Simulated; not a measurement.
Zn₂₃FeS₂₄: geometry relaxation (part 1 of 3)

- system: Zn₂₃FeS₂₄ (defect cell, 48 atoms in the cell)
- method: DFT PBE, scalar-relativistic, plane waves, PAW, spin-polarised

The structure derives from a Materials Project entry. It belongs to a series of runs on one base structure; here: Fe on a Zn site (b), charge +0, atoms relaxed at the host's cell, started again with a moment of 2 μB.

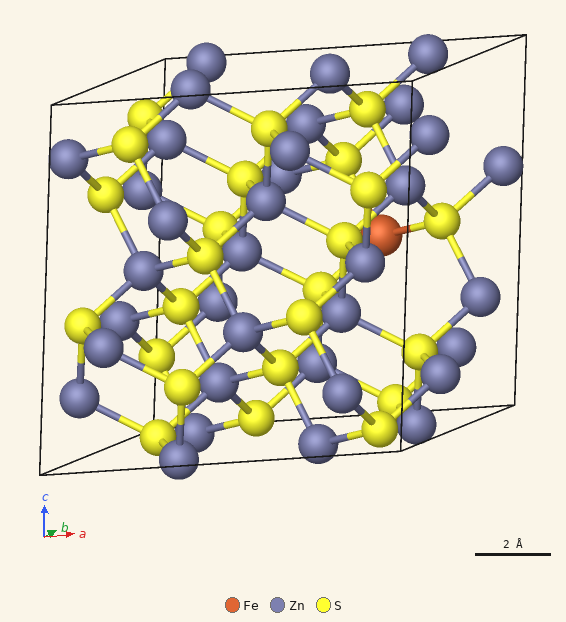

Fig. 1: The starting structure (ball-and-stick view of the cell of the calculation, seen slightly off an axis). Near neighbours in the crystal (not all of them lie inside the picture): Fe has 4 S at 2.33 to 2.34 Å; Zn has 4 S at 2.36 Å; S has 1 Fe at 2.33 to 2.34 Å and 3 Zn at 2.36 Å; S has 4 Zn at 2.36 Å.

Input
```yaml
crystal:
  lattice:
    - [3.844066936, -6.658119241, -6.3046430652]
    - [-7.6881338722, 1.0e-10, -6.3046430652]
    - [3.8440669361, 6.658119241, -6.3046430652]
  atoms:
    - { symbol: Fe, position: [0.6670683352, 0.8337350019, 0.5004016686], spin: 2.0 }
    - { symbol: Zn, position: [0.3332099938, 0.4998766605, 0.1665433272] }
    - { symbol: Zn, position: [0.9997210324, 0.6666621745, 0.3335740706] }
    - { symbol: Zn, position: [0.5002407372, 0.1663876991, 0.3333288412] }
    - { symbol: Zn, position: [0.4999955078, 0.6669074039, 0.8330543658] }
    - { symbol: Zn, position: [0.1666004277, 0.3331869033, 0.4998702789] }
    - { symbol: Zn, position: [0.8329880831, 0.9999076998, 0.1668825112] }
    - { symbol: Zn, position: [0.1665202367, 0.8332036122, 0.9999337611] }
    - { symbol: Zn, position: [0.8332410332, 0.5002158445, 0.6663214165] }
    - { symbol: Zn, position: [0.6665369455, 0.3332670944, 0.99985357] }
    - { symbol: Zn, position: [0.3335491779, 0.9996547498, 0.6665743665] }
    - { symbol: Zn, position: [0.9998576689, 0.1665243355, 0.8331910022] }
    - { symbol: Zn, position: [0.6662644077, 0.5003887507, 0.3333161787] }
    - { symbol: Zn, position: [0.3332680545, 0.166502223, 0.9999448829] }
    - { symbol: Zn, position: [0.9998355563, 0.3332782162, 0.1666013879] }
    - { symbol: Zn, position: [0.4999828453, 0.8329310744, 0.1670554174] }
    - { symbol: Zn, position: [0.4999029176, 0.3333568058, 0.6665217408] }
    - { symbol: Zn, position: [0.1666901391, 0.9998550742, 0.333236251] }
    - { symbol: Zn, position: [0.8331884075, 0.6665695843, 1.0000234725] }
    - { symbol: Zn, position: [0.1666115495, 0.4999347212, 0.8331688896] }
    - { symbol: Zn, position: [0.8330174415, 0.1664428975, 0.4996342038] }
    - { symbol: Zn, position: [0.6663008705, 0.9996841081, 0.8331095642] }
    - { symbol: Zn, position: [0.333722084, 0.666649512, 0.499597741] }
    - { symbol: Zn, position: [0.9997762308, 0.8329675371, 0.6663507748] }
    - { symbol: S, position: [0.5431396018, 0.7098062685, 0.3764729352] }
    - { symbol: S, position: [0.2083712849, 0.3750379516, 0.0417046183] }
    - { symbol: S, position: [0.8750191807, 0.5417971336, 0.2085734458] }
    - { symbol: S, position: [0.3752401125, 0.0416858473, 0.2084638003] }
    - { symbol: S, position: [0.3751304669, 0.5419067791, 0.708352514] }
    - { symbol: S, position: [0.0416977245, 0.2083167143, 0.3750446791] }
    - { symbol: S, position: [0.7082560508, 0.8750763696, 0.0417705207] }
    - { symbol: S, position: [0.0416500476, 0.7083780125, 0.8750310579] }
    - { symbol: S, position: [0.708409703, 0.375103854, 0.5415893841] }
    - { symbol: S, position: [0.5417113458, 0.2083643912, 0.874983381] }
    - { symbol: S, position: [0.2084371873, 0.8749227175, 0.5417430363] }
    - { symbol: S, position: [0.8750276377, 0.0416943044, 0.708360971] }
    - { symbol: S, position: [0.5417457276, 0.3750967142, 0.2084509081] }
    - { symbol: S, position: [0.208484377, 0.0416802173, 0.8750276062] }
    - { symbol: S, position: [0.8750135506, 0.2083609395, 0.0418177103] }
    - { symbol: S, position: [0.3751175747, 0.7084123943, 0.0417633809] }
    - { symbol: S, position: [0.3751695406, 0.2083390374, 0.541759632] }
    - { symbol: S, position: [0.0416723707, 0.8750929654, 0.2085028739] }
    - { symbol: S, position: [0.7084262987, 0.5418362073, 0.875005704] }
    - { symbol: S, position: [0.0416942728, 0.3751510437, 0.7083468839] }
    - { symbol: S, position: [0.708021789, 0.0398252158, 0.3762192072] }
    - { symbol: S, position: [0.5428858739, 0.8746884557, 0.7064918825] }
    - { symbol: S, position: [0.2084300476, 0.5417842414, 0.3750790609] }
    - { symbol: S, position: [0.8731585491, 0.7095525405, 0.5413551224] }
  host:
    lattice:
      - [3.8440669361, 0.0, 0.0]
      - [-1.922033468, 3.3290596205, 0.0]
      - [0.0, 0.0, 6.3046430652]
    atoms:
      - { symbol: Zn, position: [0.3333333333, 0.6666666667, 0.0002666738] }
      - { symbol: Zn, position: [0.6666666667, 0.3333333333, 0.5002666738] }
      - { symbol: S, position: [0.3333333333, 0.6666666667, 0.3747333262] }
      - { symbol: S, position: [0.6666666667, 0.3333333333, 0.8747333262] }
basis:
  ecutwfc: 420
  xc_grid: 2
kpoints:
  mp_grid: { grid: [2, 2, 2], shift: [0.5, 0.5, 0.5] }
hamiltonian:
  xc: pbe
scf:
  occupations: { method: gaussian, width: 0.01 }
output:
  forces: true
  stress: false
  eigenvalues: true
  populations: true
  charged_corrections:
    defect_position: [0.66657778, 0.83324444, 0.49991111]
    epsilon: [[9.0008, 0.0, 0.0], [0.0, 9.0008, 0.0], [0.0, 0.0, 9.6063]]
  write_density: true
  write_potential: true
  elf: true
  volumetric_format: npy
magnetization:
  spin_polarized: true
relax:
  adjacent_minimum: "off"
  f_tol: 0.025
  max_steps: 45
```

Launched with:
```bash
dft run input.yaml --threads 4 --pin off --max-ram 10240MiB --backend cpu --events-out ev --progress --plain --runs-dir out
```

Output
```
Engine: dft, x86_64-unknown-linux-gnu
Pseudopotentials: kind: paw
Pseudopotential: Fe, paw, valence charge 16, recommended cutoff 420 eV (normal), Fe.paw
Pseudopotential: Zn, paw, valence charge 12, recommended cutoff 420 eV (normal), Zn.paw
Pseudopotential: S, paw, valence charge 6, recommended cutoff 420 eV (normal), S.paw
Functional definition: PBE
  parameter kappa = 0.804
  parameter beta = 0.06672455060314922
  exchange = pbe_x(kappa = kappa, mu = beta*pi^2/3)
  correlation = pbe_c(beta = beta)
Crystal: 48 atoms, lattice volume = 968.176 Å³
Basis set: ecut = 420 eV, 18939 PW (Γ), exchange–correlation on 144×144×144 points (8 copies of the dense FFT grid, shifted against one another)
Bands: 267, of which v1, the nominal top of the filled ones, is band 218 counted from 1 (217 counted from 0)
Symmetry: 3 space group operations
Space group: R3 (ITA 146), of the structure as read, at distance tolerance 9.9e-5 Å
Magnetic group: BNS 146.10 (UNI 1240), of the structure as read, at distance tolerance 9.9e-5 Å
k-points: 2 of 8 (time reversal used)
Non-local potential: Fe, projectors of the file, l = 0: 3, l = 1: 2, l = 2: 3, l = 3: 1
Non-local potential: Zn, projectors of the file, l = 0: 2, l = 1: 2, l = 2: 3, l = 3: 1
Non-local potential: S, projectors of the file, l = 0: 2, l = 1: 2, l = 2: 2
PAW form: soft (Blöchl's): semilocal exchange-correlation on the pseudo side does not see the compensation charge
PAW one-centre angular grid: Fe, 590 points (default); XC on 64 Gauss nodes
PAW one-centre angular grid: Zn, 590 points (default); XC on 64 Gauss nodes
PAW one-centre angular grid: S, 110 points (default); XC on 64 Gauss nodes
Initial density: superposition of atomic densities (chi_scale 0.1, normalization cell, long waves kept (reshape's long-wave potential 0.20 eV rms))
Starting moments: Σ|m| = 2 μB on 1 of 48 sites
Initial wavefunctions: pseudopotential atomic-orbital guess
Functional: x = pbe(κ = 0.804, μ = 0.2195149727645171), c = pbe(β = 0.06672455060314922)
iter 1 solved again at ethr=2.46e-3 eV; its pass at ethr=3.10e-3 eV (dr2=1.07e1 eV) is discarded
SCF iter   1: F=—  HF=-102506.320403 eV  |F-HF|=—  |Δ(HF+E_count)|=         —  Δρ=2.68e-2 (↑2.38e-2 ↓2.68e-2)  dr2=1.08e1  dr2_m=1.95e0  M=3.787 μB ∫|m|=3.789 μB  β_m=0.30  ethr=2.46e-3  ⟨swp⟩=10.5  Hψ=5895  notcnv=0
Mixer restart at iter 1: flushing history
preconditioner: auto → Kerker (q_TF=auto, 2.389 Å⁻¹)  [metal: Δε(μ)=0.008 eV  Ē_g=10.727 eV  σ=0.010 eV  W_gap=0.44  n_scr=220 (ndim 8)  ℏωp=24.7 eV  f_vac=0.008  D(μ)=113.49/eV (n_scr^D=1604)]
spin=Collinear: Kerker preconditioning applied to the charge; magnetization (m = ρ↑ − ρ↓) channel mixes plain (no charge-response kernel on spin).
SCF iter   2: F=—  HF=-102505.317938 eV  |F-HF|=—  |Δ(HF+E_count)|=    1.00e0  Δρ=1.86e-2 (↑1.84e-2 ↓1.86e-2)  dr2=5.13e0  dr2_m=1.58e0  M=4.000 μB ∫|m|=4.004 μB  β_m=0.63  ethr=2.46e-3  ⟨swp⟩=1.8  Hψ=1241  notcnv=0  defer=70
SCF iter   3: F=—  HF=-102505.913266 eV  |F-HF|=—  |Δ(HF+E_count)|=   5.95e-1  Δρ=7.51e-3 (↑6.65e-3 ↓7.51e-3)  dr2=1.54e0  dr2_m=1.08e-2  M=4.000 μB ∫|m|=4.029 μB  β_m=0.56  ethr=1.18e-3  ⟨swp⟩=2.5  Hψ=1966  notcnv=0  defer=172
SCF iter   4: F=—  HF=-102505.369202 eV  |F-HF|=—  |Δ(HF+E_count)|=   5.44e-1  Δρ=2.54e-3 (↑2.39e-3 ↓2.54e-3)  dr2=2.30e-1  dr2_m=2.29e-2  M=4.000 μB ∫|m|=4.037 μB  β_m=0.75  ethr=3.53e-4  ⟨swp⟩=2.8  Hψ=2136  notcnv=0  defer=169
SCF iter   5: F=—  HF=-102505.424902 eV  |F-HF|=—  |Δ(HF+E_count)|=         —  Δρ=9.14e-4 (↑9.14e-4 ↓8.72e-4)  dr2=1.24e-1  dr2_m=1.27e-4  M=4.000 μB ∫|m|=4.033 μB  β_m=0.75  ethr=5.27e-5  ⟨swp⟩=2.0  Hψ=1216  notcnv=0  defer=169
SCF iter   6: F=—  HF=-102505.438119 eV  |F-HF|=—  |Δ(HF+E_count)|=   1.32e-2  Δρ=5.39e-4 (↑5.06e-4 ↓5.39e-4)  dr2=6.11e-2  dr2_m=1.34e-4  M=4.000 μB ∫|m|=4.033 μB  β_m=0.88  ethr=2.85e-5  ⟨swp⟩=2.0  Hψ=1093  notcnv=0  defer=169
SCF iter   7: F=—  HF=-102505.446501 eV  |F-HF|=—  |Δ(HF+E_count)|=   8.38e-3  Δρ=2.84e-4 (↑2.84e-4 ↓2.23e-4)  dr2=1.19e-2  dr2_m=7.10e-5  M=4.000 μB ∫|m|=4.034 μB  β_m=0.94  ethr=1.40e-5  ⟨swp⟩=2.8  Hψ=1403  notcnv=0  defer=169
SCF iter   8: F=—  HF=-102505.447461 eV  |F-HF|=—  |Δ(HF+E_count)|=   9.60e-4  Δρ=4.64e-4 (↑4.53e-4 ↓4.64e-4)  dr2=7.59e-3  dr2_m=2.23e-5  M=4.000 μB ∫|m|=4.033 μB  β_m=0.70  ethr=2.72e-6  ⟨swp⟩=2.5  Hψ=1973  notcnv=0  defer=169
SCF iter   9: F=—  HF=-102505.444894 eV  |F-HF|=—  |Δ(HF+E_count)|=   2.57e-3  Δρ=1.44e-4 (↑1.44e-4 ↓1.10e-4)  dr2=1.44e-3  dr2_m=4.38e-5  M=4.000 μB ∫|m|=4.033 μB  β_m=0.85  ethr=1.74e-6  ⟨swp⟩=2.5  Hψ=2055  notcnv=0  defer=169
SCF iter  10: F=—  HF=-102505.445256 eV  |F-HF|=—  |Δ(HF+E_count)|=   3.62e-4  Δρ=6.52e-5 (↑5.84e-5 ↓6.52e-5)  dr2=3.69e-4  dr2_m=1.68e-5  M=4.000 μB ∫|m|=4.033 μB  β_m=0.92  ethr=3.31e-7  ⟨swp⟩=2.0  Hψ=1643  notcnv=0  defer=169
SCF iter  11: F=—  HF=-102505.445368 eV  |F-HF|=—  |Δ(HF+E_count)|=   1.12e-4  Δρ=3.39e-5 (↑3.39e-5 ↓3.10e-5)  dr2=5.26e-5  dr2_m=1.46e-7  M=4.000 μB ∫|m|=4.033 μB  β_m=0.83  ethr=8.47e-8  ⟨swp⟩=2.0  Hψ=1890  notcnv=0  defer=169
SCF iter  12: F=—  HF=-102505.445375 eV  |F-HF|=—  |Δ(HF+E_count)|=   7.42e-6  Δρ=3.32e-5 (↑3.23e-5 ↓3.32e-5)  dr2=3.16e-5  dr2_m=6.89e-8  M=4.000 μB ∫|m|=4.033 μB  β_m=0.73  ethr=1.21e-8  ⟨swp⟩=2.0  Hψ=1948  notcnv=0  defer=169
SCF iter  13: F=—  HF=-102505.445379 eV  |F-HF|=—  |Δ(HF+E_count)|=   3.75e-6  Δρ=1.32e-5 (↑1.26e-5 ↓1.32e-5)  dr2=8.60e-6  dr2_m=1.52e-8  M=4.000 μB ∫|m|=4.033 μB  β_m=0.87  ethr=7.25e-9  ⟨swp⟩=2.0  Hψ=1938  notcnv=0  defer=169
SCF iter  14: F=-102505.445380 eV  HF=-102505.445384 eV  |F-HF|=4.06e-6  |Δ(HF+E_count)|=   4.53e-6  Δρ=1.01e-5 (↑9.05e-6 ↓1.01e-5)  dr2=3.45e-6  dr2_m=1.19e-8  M=4.000 μB ∫|m|=4.033 μB  ethr=1.97e-9  ⟨swp⟩=16.8  Hψ=10363  notcnv=0
SCF 1 converged in 14 iterations: F = -102505.445380 eV  dr2 = 3.45e-6
  greatest PAW one-centre occupation: 1.004 electrons in one spin orbital (limit 2), on the Fe atom at site 0 (counted from 0), in its partial waves of l = 1
relax step   1: F+E_penalty+E_count = -102505.44537954 eV  Δ(F+E_penalty+E_count) = +0.000e0 eV  max|allowed force component| = 6.193e-3 eV/Å  Δτ_max = 0.0000 Å  (14 SCF iters, dr2 threshold 1.56e-5 eV, accepted)
Initial density: handed on by an earlier stage of this run
Starting moments: Σ|m| = 2 μB on 1 of 48 sites; this step starts from the density that it was given
Initial wavefunctions: those handed on with the density
iter 1 solved again at ethr=6.03e-10 eV; its pass at ethr=3.10e-3 eV (dr2=2.63e-6 eV) is discarded
SCF iter   1: F=—  HF=-102505.445383 eV  |F-HF|=—  |Δ(HF+E_count)|=         —  Δρ=8.73e-6 (↑8.73e-6 ↓7.93e-6)  dr2=2.63e-6  dr2_m=1.17e-8  M=4.000 μB ∫|m|=4.033 μB  β_m=0.65  ethr=6.03e-10  ⟨swp⟩=1.0  Hψ=2496  notcnv=0
preconditioner: auto → Resta (q_TF=auto, 2.389 Å⁻¹)  ε∞=6.7  [insulator: Δε(μ)=0.010 eV  Ē_g=10.343 eV  σ=0.010 eV  W_gap=0.51  n_scr=220 (ndim 8)  ℏωp=24.7 eV  f_vac=0.042  D(μ)=78.37/eV (n_scr^D=882)  ε∞_Penn≈6.7]
spin=Collinear: Resta preconditioning applied to the charge; magnetization (m = ρ↑ − ρ↓) channel mixes plain (no charge-response kernel on spin).
SCF iter   2: F=—  HF=-102505.445383 eV  |F-HF|=—  |Δ(HF+E_count)|=   3.98e-8  Δρ=7.29e-6 (↑7.29e-6 ↓6.93e-6)  dr2=1.44e-6  dr2_m=7.02e-9  M=4.000 μB ∫|m|=4.033 μB  β_m=0.35  ethr=6.02e-10  ⟨swp⟩=2.0  Hψ=1942  notcnv=0
SCF iter   3: F=—  HF=-102505.445383 eV  |F-HF|=—  |Δ(HF+E_count)|=   6.65e-7  Δρ=1.93e-6 (↑1.88e-6 ↓1.93e-6)  dr2=5.08e-7  dr2_m=3.29e-10  M=4.000 μB ∫|m|=4.033 μB  β_m=0.67  ethr=3.31e-10  ⟨swp⟩=2.0  Hψ=1938  notcnv=0
SCF iter   4: F=-102505.445383 eV  HF=-102505.445383 eV  |F-HF|=3.64e-8  |Δ(HF+E_count)|=   2.42e-7  Δρ=1.47e-6 (↑8.07e-7 ↓1.47e-6)  dr2=5.98e-8  dr2_m=1.34e-9  M=4.000 μB ∫|m|=4.033 μB  ethr=2.29e-11  ⟨swp⟩=6.0  Hψ=7033  notcnv=0
SCF 2 converged in 4 iterations: F = -102505.445383 eV  dr2 = 5.98e-8
relax step   2: F+E_penalty+E_count = -102505.44538297 eV  Δ(F+E_penalty+E_count) = -3.423e-6 eV  max|allowed force component| = 6.205e-3 eV/Å  Δτ_max = 0.0000 Å  (4 SCF iters, accepted)
```

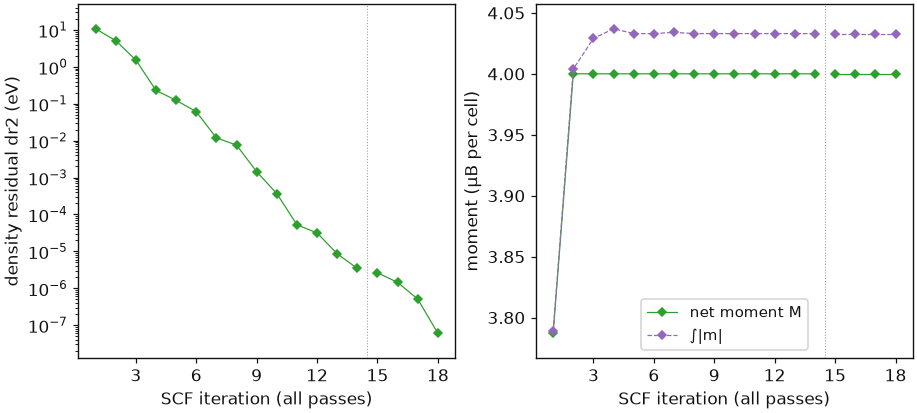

Fig. 2: Convergence of the self-consistent field: density residual dr2 and magnetic moment against the SCF iteration. The dotted lines part the SCF passes of the relaxation: geometry steps, rejected trials and re-solves on a re-selected basis. The passes take 14 and 4 iterations. The net moment goes from 3.8 to 4.0 μB per cell.

```
SCF converged after 4 iterations
Magnetization: 4.0000 μB (220.0000 up, 216.0000 down)
Absolute magnetization: 4.0334 μB (∫|ρ↑−ρ↓|, with the PAW one-centre terms)
Spin contamination: 0.0237 ħ² per cell (⟨S²⟩ above its minimum at these occupations)
Per-site moments (μB) at R_I (Å): [(3.1494905341181147, 0.9617158983119064), (0.0008671232192668066, 0.9720285155590275), (0.004398251274141357, 0.9722031830632474), (0.004398251274141248, 0.9722031830632477), (0.0043982512741411435, 0.9722031830632483), (0.000455202036686694, 0.9720896577942578), (0.004342099557116858, 0.9723347058083539), (0.00045520203668623135, 0.9720896577942575), (0.004342099557116534, 0.9723347058083537), (0.0004552020366864776, 0.9720896577942583), (0.004342099557116884, 0.9723347058083534), (0.0008413253962076733, 0.9723912339825885), (0.00409883850927485, 0.9721957277913992), (3.819803756203584e-5, 0.9719801855005282), (3.8198037561750154e-5, 0.9719801855005283), (0.00409883850927458, 0.9721957277914001), (0.0001495468257293059, 0.9719978284089295), (0.00014954682572931424, 0.9719978284089297), (0.00014954682572929965, 0.9719978284089289), (3.819803756212473e-5, 0.9719801855005289), (0.003921331794271224, 0.9721736915765297), (0.003921331794271536, 0.9721736915765286), (0.004098838509275076, 0.9721957277913994), (0.003921331794270987, 0.9721736915765282), (0.04985835542312669, 0.9668914566415465), (0.0005253451292608981, 0.9720995596874632), (0.0011146253948371878, 0.9719978284089289), (0.001114625394837367, 0.9719978284089297), (0.0011146253948372692, 0.9719978284089295), (0.0022348216748326456, 0.9719801855005283), (0.0029140208257396995, 0.9720493886033054), (0.0022348216748321968, 0.9719801855005289), (0.0029140208257400096, 0.9720493886033043), (0.002234821674832267, 0.9719801855005282), (0.0029140208257400642, 0.9720493886033048), (0.0014117798180328027, 0.9727259313933928), (0.007365356167694949, 0.9720285155590275), (0.004262424476055366, 0.9720896577942575), (0.004262424476055483, 0.9720896577942583), (0.007365356167694573, 0.972028515559028), (0.0011296418338423756, 0.9722031830632477), (0.0011296418338422516, 0.9722031830632474), (0.0011296418338420764, 0.9722031830632483), (0.004262424476055266, 0.9720896577942578), (0.051693030902202654, 0.9617158983119064), (0.05169303090220275, 0.961715898311907), (0.00736535616769482, 0.9720285155590286), (0.05169303090220257, 0.9617158983119075)]
Free energy (F): -102505.445383 eV
Harris-Foulkes:  -102505.445383 eV  (|F-HF|=3.64e-8)
Internal energy: -102505.441464 eV  (E = F + TS)
E sigma→0 (E₀):  -102505.443423 eV
Entropy (-TS):   -0.003919 eV (-0.082 meV/atom)
Fermi energy:    6.779302 eV
--- Per-component energies (eV) ---
  E_band       = -359.953902
  E_kinetic    = 5919.882565
  E_local      = -50802.094748  (includes V_loc(G=0)·N_el)
  E_nonlocal   = 15043.765958
  E_hartree    = 21244.697488
  E_xc         = -5596.195220
  E_vxc        = -3435.504977  (∫ρ·V_xc dr)
  E_paw        = -57833.310608  (= ΣΔE_a)
  E_vpaw       = -9575.411250  (= ΣTr[D̂ρ^β])
  E_aug_tail   = -0.007260  (compensation charges beyond the density's cutoff)
  E_ewald      = -30482.179638
  E_smearing   = -0.003919  (= −TS)
  E_closure    = -0.000000  (closes the sum)
  Σ components = -102505.445383   (vs F -102505.445383, Δ=0.00e0)
```

Time and hardware: a run of the PBE relaxation behind this (48 atoms in its input) needed 4.5 min (wall time) on 4 threads of Arm Neoverse V1, with a peak memory of 4.5 GiB. The machine was shared, and the program was a development build.
